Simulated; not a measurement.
# Heat capacity of WP from its phonons

WP, orthorhombic, space group Pnma (No. 62), a = 5.690 Å, b = 3.226 Å and c = 6.223 Å. The phonons behind the curve were computed with PBEsol from force constants that density-functional perturbation theory gave on 2 × 4 × 2 wavevectors (a plane-wave cutoff of 420 eV and 6 × 12 × 6 k-points), at the computed lattice constants.

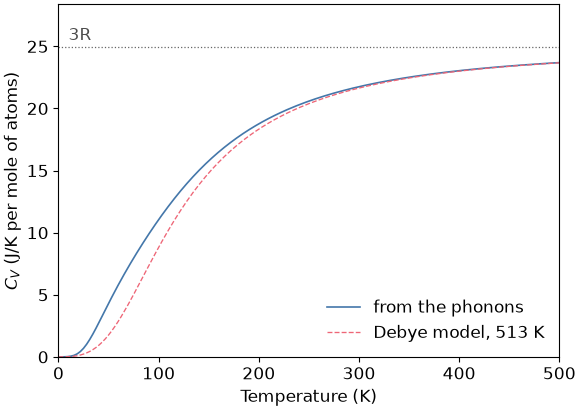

At 300 K the heat capacity is 21.8 J/K per mole of atoms, 87 % of the classical 3R = 24.9. Half of 3R is reached at 113 K and 90 % at 345 K. The highest phonon frequency is 427 cm⁻¹, which corresponds to 614 K: far below that temperature the stiffest modes are hardly excited. The dashed line is a Debye model with 513 K, taken from the second moment of the spectrum. It departs most near 66 K, where it is 3.0 J/K lower than the sum over the computed modes. All of this is harmonic, at constant volume.

Measured cost: 17 s on 1 × NVIDIA GB200 with 16 threads of Arm Neoverse V2, shared host (DFPT phonons, PBEsol, PW, 8 atoms, k-mesh 6×12×6, cutoff 420 eV, q-mesh 2×4×2).
